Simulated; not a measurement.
**C2H6AlClSi: a spread of methods and bases**

How do the results and run time of C2H6AlClSi respond when the settings are drawn wide?

The runs use an electronic-structure code, Gaussian basis; the settings change from run to run.

## Step 1: The geometry

An earlier PBE0-D4 in a triple-zeta def2 set relaxation fixed the geometry.

SMILES `[Cl][Al]1[CH2]C[SiH2]1`, 11 atoms, charge 0, spin multiplicity 1.

Atoms are counted from 1 here; the program's logs count them from 0.

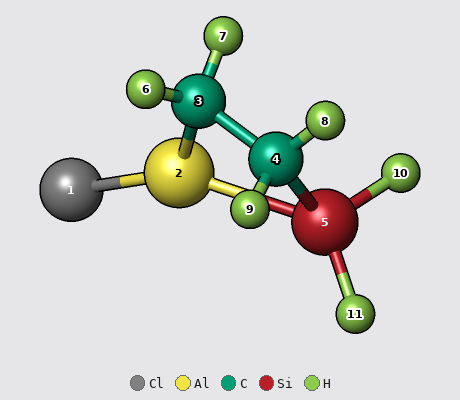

The structure; chlorine grey, aluminium yellow, carbon teal, silicon red, hydrogen green; atoms are numbered from 1 in the order of the file.

## Step 2: SPW92/6-31++G**

Set apart from the defaults: charge -1, multiplicity 2, atoms shaken by 0.08 Å, the search for lower states set to off.

in.yaml

```yaml
crystal:
  periodic: [false, false, false]
  atoms:
    - {symbol: Cl, position_ang: [-3.775887, 0.012451, -0.508821]}
    - {symbol: Al, position_ang: [-1.606598, 0.035693, -0.248451]}
    - {symbol: C, position_ang: [-0.200679, 0.593433, 0.945255]}
    - {symbol: C, position_ang: [0.921749, 0.076261, 0.438991]}
    - {symbol: Si, position_ang: [0.429903, -0.691465, -1.249985]}
    - {symbol: H, position_ang: [-0.593322, 0.615120, 2.025034]}
    - {symbol: H, position_ang: [-0.107524, 1.810579, 0.883263]}
    - {symbol: H, position_ang: [1.875599, 0.407085, 0.655800]}
    - {symbol: H, position_ang: [0.938871, -1.131207, 1.119370]}
    - {symbol: H, position_ang: [1.226226, 0.135269, -2.419759]}
    - {symbol: H, position_ang: [1.085660, -2.104998, -1.659584]}
basis:
  gaussian: {orbitals: "6-31++G**"}
total_charge: -1
magnetization: {spin_polarized: true, initial_magnetization: 1}
hamiltonian: {xc: {name: SPW92}}
scf: {lower_state_search: off}
output: {forces: true}
```

Started as:

```bash
$ dft run in.yaml --threads 4 --pin off --events-out ev --progress --plain --max-ram 10444MiB
```

What it wrote:

```text
Functional definition: SPW92
  name "SPW92"
  cite "Dirac, Proc. Camb. Phil. Soc. 26, 376 (1930) doi:10.1017/S0305004100016108"
  cite "Slater, Phys. Rev. 81, 385 (1951) doi:10.1103/PhysRev.81.385"
  cite "Perdew & Wang, Phys. Rev. B 45, 13244 (1992) doi:10.1103/PhysRevB.45.13244"
  exchange = slater_x
  correlation = pw_c
these checks for a lower state are left out or cut short: stability, starts, cluster_reference, orbital_swaps, neighbouring_geometries, increment
1456 factors; their error is unknown
mean field evaluation 1: about -29030.1587 eV, gradient 5.5e1 eV
mean field evaluation 2: about -28862.5558 eV, gradient 1.4e2 eV
mean field evaluation 4: about -29044.0782 eV, gradient 1.7e1 eV
mean field evaluation 8: about -29046.2872 eV, gradient 3.7e-1 eV
mean field evaluation 16: about -29046.2044 eV, gradient 1.6e-3 eV
mean field -29046.20438414 eV, -1067.4283228926 hartree, gradient 1.7e-6 eV, S^2 0.752617; 0 other end points of the search recorded, 0 dependent functions left out
the calculation of the forces begins
reference -29046.20444659 eV, -1067.4283251877 hartree; 32, 31 occupied and 111, 112 virtual orbitals, 1456 factors
Total energy: -29046.20444659 eV, -1067.4283251877 hartree
Atom 0 at    -3.775887     0.012451    -0.508821 Å, force    -0.035786     0.141421     0.129311 eV/Å
Atom 1 at    -1.606598     0.035693    -0.248451 Å, force    -0.503014    -0.935961    -1.164669 eV/Å
Atom 2 at    -0.200679     0.593433     0.945255 Å, force    -6.158340     7.742797     4.492449 eV/Å
Atom 3 at     0.921749     0.076261     0.438991 Å, force     2.858392    -8.585659    -0.227293 eV/Å
Atom 4 at     0.429903    -0.691465    -1.249985 Å, force     1.013014    -0.232581    -1.909950 eV/Å
Atom 5 at    -0.593322     0.615120     2.025034 Å, force     1.045825    -0.702411    -0.604264 eV/Å
Atom 6 at    -0.107524     1.810579     0.883263 Å, force    -0.309642    -1.696183    -0.276393 eV/Å
Atom 7 at     1.875599     0.407085     0.655800 Å, force     2.563781     1.392609     0.323722 eV/Å
Atom 8 at     0.938871    -1.131207     1.119370 Å, force     0.368784     2.521050    -1.888036 eV/Å
Atom 9 at     1.226226     0.135269    -2.419759 Å, force    -0.454121    -0.388027     0.698780 eV/Å
Atom 10 at     1.085660    -2.104998    -1.659584 Å, force    -0.388893     0.742946     0.426343 eV/Å
Dipole moment:    -0.080436     0.297555     0.429090 e Å
Checks for a lower state left out: stability, starts, cluster_reference, orbital_swaps, neighbouring_geometries, increment
```

Run time: 0.85 s. Hardware: 4 threads of Intel Xeon 6975P-C, shared host.

Largest force 10.865 eV/Å, ⟨S²⟩ 0.753.

## Step 3: BHLYP/aug-pcseg-2

Options: atoms shaken by 0.03 Å.

in.yaml

```yaml
crystal:
  periodic: [false, false, false]
  atoms:
    - {symbol: Cl, position_ang: [-3.692824, 0.056263, -0.453068]}
    - {symbol: Al, position_ang: [-1.507456, 0.147645, -0.319206]}
    - {symbol: C, position_ang: [-0.242363, 0.732755, 0.955366]}
    - {symbol: C, position_ang: [0.914829, -0.163921, 0.523088]}
    - {symbol: Si, position_ang: [0.517501, -0.724782, -1.327852]}
    - {symbol: H, position_ang: [-0.554744, 0.718944, 2.075102]}
    - {symbol: H, position_ang: [-0.085684, 1.758414, 0.696112]}
    - {symbol: H, position_ang: [1.864616, 0.287821, 0.633635]}
    - {symbol: H, position_ang: [0.917892, -1.083635, 1.121769]}
    - {symbol: H, position_ang: [1.138338, 0.278215, -2.282380]}
    - {symbol: H, position_ang: [0.856051, -2.105241, -1.615948]}
basis:
  gaussian: {orbitals: aug-pcseg-2}
hamiltonian: {xc: {name: BHLYP}}
```

Launched as before.

What it wrote:

```text
Functional definition: BHLYP
  name "BHLYP"
  cite "Becke, J. Chem. Phys. 98, 1372 (1993) doi:10.1063/1.464304"
  cite "Becke, Phys. Rev. A 38, 3098 (1988) doi:10.1103/PhysRevA.38.3098"
  cite "Lee, Yang & Parr, Phys. Rev. B 37, 785 (1988) doi:10.1103/PhysRevB.37.785"
  parameter a = 0.5
  exchange = (1 - a)*b88_x + a*exact_x
  correlation = lyp_c
1937 factors; their error is unknown
mean field evaluation 1: about -29161.2294 eV, gradient 6.2e1 eV
mean field evaluation 2: about -29156.7162 eV, gradient 7.1e1 eV
mean field evaluation 4: about -29170.4223 eV, gradient 2.6e0 eV
mean field evaluation 8: about -29170.4389 eV, gradient 3.3e-2 eV
mean field evaluation 16: about -29170.7399 eV, gradient 6.0e-5 eV
mean field -29170.73994513 eV, -1072.0049203458 hartree, gradient 6.0e-5 eV, S^2 0.000000; 0 other end points of the search recorded, 0 dependent functions left out
reference -29170.74019050 eV, -1072.0049293632 hartree; 31, 31 occupied and 349, 349 virtual orbitals, 1937 factors
Total energy: -29170.74019050 eV, -1072.0049293632 hartree
```

Wall time 4.4 s (4 threads of Intel Xeon 6975P-C, shared host); peak memory 1.2 GiB.

## Step 4: HSE06/cc-pVDZ

Options: charge +1, multiplicity 2, the search for lower states set to light.

in.yaml

```yaml
crystal:
  periodic: [false, false, false]
  atoms:
    - {symbol: Cl, position_ang: [-3.678748, 0.055847, -0.454386]}
    - {symbol: Al, position_ang: [-1.580562, 0.074873, -0.341307]}
    - {symbol: C, position_ang: [-0.288312, 0.762021, 0.972960]}
    - {symbol: C, position_ang: [0.880239, -0.158144, 0.519759]}
    - {symbol: Si, position_ang: [0.497780, -0.697375, -1.287708]}
    - {symbol: H, position_ang: [-0.484905, 0.732490, 2.045994]}
    - {symbol: H, position_ang: [-0.069136, 1.806971, 0.720685]}
    - {symbol: H, position_ang: [1.861110, 0.313122, 0.630127]}
    - {symbol: H, position_ang: [0.893323, -1.070548, 1.125341]}
    - {symbol: H, position_ang: [1.135529, 0.214635, -2.282008]}
    - {symbol: H, position_ang: [0.898882, -2.090891, -1.628658]}
basis:
  gaussian: {orbitals: cc-pVDZ}
total_charge: 1
magnetization: {spin_polarized: true, initial_magnetization: 1}
hamiltonian: {xc: {name: HSE06}}
scf: {lower_state_search: light}
```

Same command.

What it wrote:

```text
Functional definition: HSE06
  name "HSE06"
  cite "Heyd, Scuseria & Ernzerhof, J. Chem. Phys. 118, 8207 (2003) doi:10.1063/1.1564060"
  cite "Krukau, Vydrov, Izmaylov & Scuseria, J. Chem. Phys. 125, 224106 (2006) doi:10.1063/1.2404663"
  cite "Heyd & Scuseria, J. Chem. Phys. 120, 7274 (2004) doi:10.1063/1.1668634"
  cite "Ernzerhof & Perdew, J. Chem. Phys. 109, 3313 (1998) doi:10.1063/1.476928"
  cite "Perdew, Burke & Ernzerhof, Phys. Rev. Lett. 77, 3865 (1996) doi:10.1103/PhysRevLett.77.3865"
  parent pbe
  parameter a = 0.25
  parameter omega = 0.11/bohr
  # The whole range is PBE's own exchange, as in plane waves. The composition of these papers is wPBEh.
  exchange = pbe_x - a*pbe_x_sr(omega) + a*exact_x_sr(omega)
  correlation = pbe_c
1080 factors; integrals over basis functions are off by at most 1.2e-3 eV
111 factors; integrals over basis functions are off by at most 3.2e-7 eV
mean field evaluation 1: about -29133.6251 eV, gradient 5.1e1 eV
mean field evaluation 2: about -29066.0902 eV, gradient 1.0e2 eV
mean field evaluation 4: about -29147.1095 eV, gradient 8.9e0 eV
mean field evaluation 8: about -29147.8012 eV, gradient 6.3e-1 eV
mean field evaluation 16: about -29147.8070 eV, gradient 3.2e-3 eV
mean field evaluation 32: about -29147.7675 eV, gradient 2.2e0 eV
mean field -29147.80704153 eV, -1071.1621516829 hartree, gradient 2.0e-5 eV, S^2 0.757433; 3 other end points of the search recorded, 0 dependent functions left out
reference -29147.80708507 eV, -1071.1621532831 hartree; 31, 30 occupied and 81, 82 virtual orbitals, 1080 factors
Total energy: -29147.80708507 eV, -1071.1621532831 hartree
```

Wall time 2.5 s (4 threads of Intel Xeon 6975P-C, shared host).

⟨S²⟩ 0.757.

## Step 5: wB97X/def2-TZVPP

Options: multiplicity 3, atoms shaken by 0.08 Å, density fitting with cc-pVTZ-jkfit, a grid of angular degree 23, the search for lower states set to light.

in.yaml

```yaml
crystal:
  periodic: [false, false, false]
  atoms:
    - {symbol: Cl, position_ang: [-3.784366, 0.109469, -0.309061]}
    - {symbol: Al, position_ang: [-1.667883, 0.079909, -0.317735]}
    - {symbol: C, position_ang: [-0.347404, 0.641977, 0.884537]}
    - {symbol: C, position_ang: [0.886003, -0.263316, 0.609707]}
    - {symbol: Si, position_ang: [0.585116, -0.617678, -1.304753]}
    - {symbol: H, position_ang: [-0.387012, 0.659376, 2.073771]}
    - {symbol: H, position_ang: [-0.218658, 1.851527, 0.807882]}
    - {symbol: H, position_ang: [1.928798, 0.349159, 0.598890]}
    - {symbol: H, position_ang: [0.893048, -0.968054, 1.123179]}
    - {symbol: H, position_ang: [1.197742, 0.217044, -2.135342]}
    - {symbol: H, position_ang: [0.864037, -2.123637, -1.677068]}
basis:
  gaussian: {orbitals: def2-TZVPP, fitting: {mean_field: cc-pVTZ-jkfit}, final_grid: {core_spheres: 8, valence_spheres: 7, degree: 23}}
magnetization: {spin_polarized: true, initial_magnetization: 2}
hamiltonian: {xc: {name: wB97X}}
scf: {lower_state_search: light}
output: {forces: true}
```

The command is unchanged.

What it wrote:

```text
Functional definition: wB97X
  name "wB97X"
  cite "Chai & Head-Gordon, J. Chem. Phys. 128, 084106 (2008) doi:10.1063/1.2834918"
  cite "Becke, J. Chem. Phys. 107, 8554 (1997) doi:10.1063/1.475007"
  parameter omega = 0.3/bohr
  parameter cx = 0.157706
  parameter cx1 = 0.726479
  parameter cx2 = 1.04760
  parameter cx3 = -5.70635
  parameter cx4 = 13.2794
  parameter css1 = -4.33879
  parameter css2 = 18.2308
  parameter css3 = -31.7430
  parameter css4 = 17.2901
  parameter cos1 = 2.37031
  parameter cos2 = -11.3995
  parameter cos3 = 6.58405
  parameter cos4 = -3.78132
  # The coefficients of nought are those of the uniform gas.
  exchange = spin_sum(e_x_unif_sr(omega)*poly(b97_u_x, 1 - cx, cx1, cx2, cx3, cx4)) + cx*exact_x_sr(omega)
      + exact_x_lr(omega)
  correlation = spin_sum(e_c_pw_same_spin*poly(b97_u_same, 1, css1, css2, css3, css4))
      + integral(e_c_pw_opposite_spin*poly(b97_u_opposite, 1, cos1, cos2, cos3, cos4))
701 factors; integrals over basis functions are off by at most 1.4e0 eV
701 factors; integrals over basis functions are off by at most 3.9e-6 eV
mean field evaluation 1: about -29158.4877 eV, gradient 3.4e1 eV
mean field evaluation 2: about -29159.7049 eV, gradient 3.1e1 eV
mean field evaluation 4: about -29164.6827 eV, gradient 1.8e0 eV
mean field evaluation 8: about -29164.9046 eV, gradient 6.4e-1 eV
mean field evaluation 16: about -29165.1249 eV, gradient 2.4e-5 eV
mean field -29165.12492799 eV, -1071.7985722718 hartree, gradient 2.7e-5 eV, S^2 2.003639; 2 other end points of the search recorded, 0 dependent functions left out
the calculation of the forces begins
reference -29165.12489896 eV, -1071.7985712053 hartree; 32, 30 occupied and 240, 242 virtual orbitals, 701 factors
Total energy: -29165.12489896 eV, -1071.7985712053 hartree
Atom 0 at    -3.784366     0.109469    -0.309061 Å, force     0.254730     0.096224    -0.319247 eV/Å
Atom 1 at    -1.667883     0.079909    -0.317735 Å, force    -1.616416    -0.895080    -0.252596 eV/Å
Atom 2 at    -0.347404     0.641977     0.884537 Å, force     1.839824     3.685997     4.331338 eV/Å
Atom 3 at     0.886003    -0.263316     0.609707 Å, force     1.814636    13.695001   -11.230390 eV/Å
Atom 4 at     0.585116    -0.617678    -1.304753 Å, force    -0.989132    -4.057384     4.109562 eV/Å
Atom 5 at    -0.387012     0.659376     2.073771 Å, force    -0.986142    -0.488046    -2.231452 eV/Å
Atom 6 at    -0.218658     1.851527     0.807882 Å, force     0.356955    -2.837010    -0.416341 eV/Å
Atom 7 at     1.928798     0.349159     0.598890 Å, force    -2.289113    -1.460674     0.482785 eV/Å
Atom 8 at     0.893048    -0.968054     1.123179 Å, force     0.276739   -11.483074     8.232980 eV/Å
Atom 9 at     1.197742     0.217044    -2.135342 Å, force     1.747361     2.473278    -2.639617 eV/Å
Atom 10 at     0.864037    -2.123637    -1.677068 Å, force    -0.409441     1.270769    -0.067022 eV/Å
Dipole moment:     0.727191     0.050876    -0.118470 e Å
```

Wall time 10 s (4 threads of Intel Xeon 6975P-C, shared host); peak memory 1.2 GiB.

Largest force 17.804 eV/Å, dipole 3.55 D, ⟨S²⟩ 2.004.

## Step 6: wB97/def2-SVP

Set apart from the defaults: charge +1, multiplicity 2, atoms shaken by 0.03 Å.

in.yaml

```yaml
crystal:
  periodic: [false, false, false]
  atoms:
    - {symbol: Cl, position_ang: [-3.656103, 0.072741, -0.479145]}
    - {symbol: Al, position_ang: [-1.573098, 0.064979, -0.347817]}
    - {symbol: C, position_ang: [-0.298126, 0.740378, 0.934963]}
    - {symbol: C, position_ang: [0.852404, -0.121874, 0.527546]}
    - {symbol: Si, position_ang: [0.477264, -0.744047, -1.234525]}
    - {symbol: H, position_ang: [-0.482691, 0.759737, 2.031477]}
    - {symbol: H, position_ang: [-0.070331, 1.814507, 0.703865]}
    - {symbol: H, position_ang: [1.828898, 0.329260, 0.659510]}
    - {symbol: H, position_ang: [0.925793, -1.073508, 1.165070]}
    - {symbol: H, position_ang: [1.117811, 0.214244, -2.296466]}
    - {symbol: H, position_ang: [0.895306, -2.091486, -1.613279]}
basis:
  gaussian: {orbitals: def2-SVP}
total_charge: 1
magnetization: {spin_polarized: true, initial_magnetization: 1}
hamiltonian: {xc: {name: wB97}}
```

The command is unchanged.

What it wrote:

```text
Functional definition: wB97
  name "wB97"
  cite "Chai & Head-Gordon, J. Chem. Phys. 128, 084106 (2008) doi:10.1063/1.2834918"
  cite "Becke, J. Chem. Phys. 107, 8554 (1997) doi:10.1063/1.475007"
  parameter omega = 0.4/bohr
  parameter cx1 = 1.13116
  parameter cx2 = -2.74915
  parameter cx3 = 12.0900
  parameter cx4 = -5.71642
  parameter css1 = -2.55352
  parameter css2 = 11.8926
  parameter css3 = -26.9452
  parameter css4 = 17.0927
  parameter cos1 = 3.99051
  parameter cos2 = -17.0066
  parameter cos3 = 1.07292
  parameter cos4 = 8.88211
  # The coefficients of nought are those of the uniform gas.
  exchange = spin_sum(e_x_unif_sr(omega)*poly(b97_u_x, 1, cx1, cx2, cx3, cx4)) + exact_x_lr(omega)
  correlation = spin_sum(e_c_pw_same_spin*poly(b97_u_same, 1, css1, css2, css3, css4))
      + integral(e_c_pw_opposite_spin*poly(b97_u_opposite, 1, cos1, cos2, cos3, cos4))
1248 factors; their error is unknown
447 factors; integrals over basis functions are off by at most 1.4e-5 eV
mean field evaluation 1: about -29143.5007 eV, gradient 3.5e1 eV
mean field evaluation 2: about -29145.7813 eV, gradient 2.9e1 eV
mean field evaluation 4: about -29150.2384 eV, gradient 1.3e0 eV
mean field evaluation 8: about -29150.2561 eV, gradient 8.9e-2 eV
mean field evaluation 16: about -29150.1694 eV, gradient 3.5e-3 eV
mean field evaluation 32: about -29150.1180 eV, gradient 2.4e0 eV
mean field -29150.16944652 eV, -1071.2489684649 hartree, gradient 4.6e-5 eV, S^2 0.758487; 2 other end points of the search recorded, 0 dependent functions left out
reference -29150.16943604 eV, -1071.2489680800 hartree; 31, 30 occupied and 81, 82 virtual orbitals, 1248 factors
Total energy: -29150.16943604 eV, -1071.2489680800 hartree
```

It took 8 s on 4 threads of Intel Xeon 6975P-C, shared host; peak memory 0.55 GiB.

⟨S²⟩ 0.758.

## Step 7: r2SCAN/aug-pcseg-2

This run has charge +1, multiplicity 2, atoms shaken by 0.15 Å, D3(BJ) dispersion.

in.yaml

```yaml
crystal:
  periodic: [false, false, false]
  atoms:
    - {symbol: Cl, position_ang: [-3.498435, -0.091571, -0.453733]}
    - {symbol: Al, position_ang: [-1.671864, 0.169082, -0.214867]}
    - {symbol: C, position_ang: [0.055479, 0.774187, 0.876830]}
    - {symbol: C, position_ang: [0.985439, 0.054521, 0.562020]}
    - {symbol: Si, position_ang: [0.280444, -0.790836, -1.266181]}
    - {symbol: H, position_ang: [-0.505164, 0.285630, 2.167425]}
    - {symbol: H, position_ang: [-0.125384, 1.791828, 0.753424]}
    - {symbol: H, position_ang: [2.053574, 0.125608, 0.494607]}
    - {symbol: H, position_ang: [1.007011, -1.002497, 1.265354]}
    - {symbol: H, position_ang: [1.211136, 0.281415, -2.108480]}
    - {symbol: H, position_ang: [1.079590, -2.118132, -1.773082]}
basis:
  gaussian: {orbitals: aug-pcseg-2}
total_charge: 1
magnetization: {spin_polarized: true, initial_magnetization: 1}
hamiltonian: {xc: {name: r2SCAN}, dispersion: d3bj}
```

Launched as before.

What it wrote:

```text
Warning: the engine holds no damping parameters fitted to this dispersion correction and functional, so the run takes those fitted to r2scan beside the three-body term, which d3bj leaves out (hamiltonian.dispersion, under Limitations)
Functional definition: r2SCAN
  name "r2SCAN"
  cite "Furness, Kaplan, Ning, Perdew & Sun, J. Phys. Chem. Lett. 11, 8208 (2020) doi:10.1021/acs.jpclett.0c02405"
  cite "Furness, Kaplan, Ning, Perdew & Sun, J. Phys. Chem. Lett. 11, 9248 (2020) doi:10.1021/acs.jpclett.0c03077"
  parent r2scan
  parameter k0 = 0.174
  parameter k1 = 0.065
  parameter a1 = 4.9479
  exchange = r2scan_x(k0 = k0, k1 = k1, a1 = a1)
  correlation = r2scan_c
1739 factors; their error is unknown
mean field evaluation 1: about -29116.3398 eV, gradient 8.8e1 eV
mean field evaluation 2: about -28863.4657 eV, gradient 1.6e2 eV
mean field evaluation 4: about -29151.2417 eV, gradient 2.5e1 eV
mean field evaluation 8: about -29155.9053 eV, gradient 6.6e-1 eV
mean field evaluation 16: about -29155.8556 eV, gradient 1.0e-2 eV
mean field -29155.85558918 eV, -1071.4579303537 hartree, gradient 1.8e-5 eV, S^2 0.758907; 0 other end points of the search recorded, 0 dependent functions left out
reference -29155.85562251 eV, -1071.4579315786 hartree; 31, 30 occupied and 349, 350 virtual orbitals, 1739 factors
Total energy: -29155.94315427 eV, -1071.4611483115 hartree
```

Wall time 12 s (4 threads of Intel Xeon 6975P-C, shared host); peak memory 1 GiB.

⟨S²⟩ 0.759.

(Part 1 of 2 ends here.)
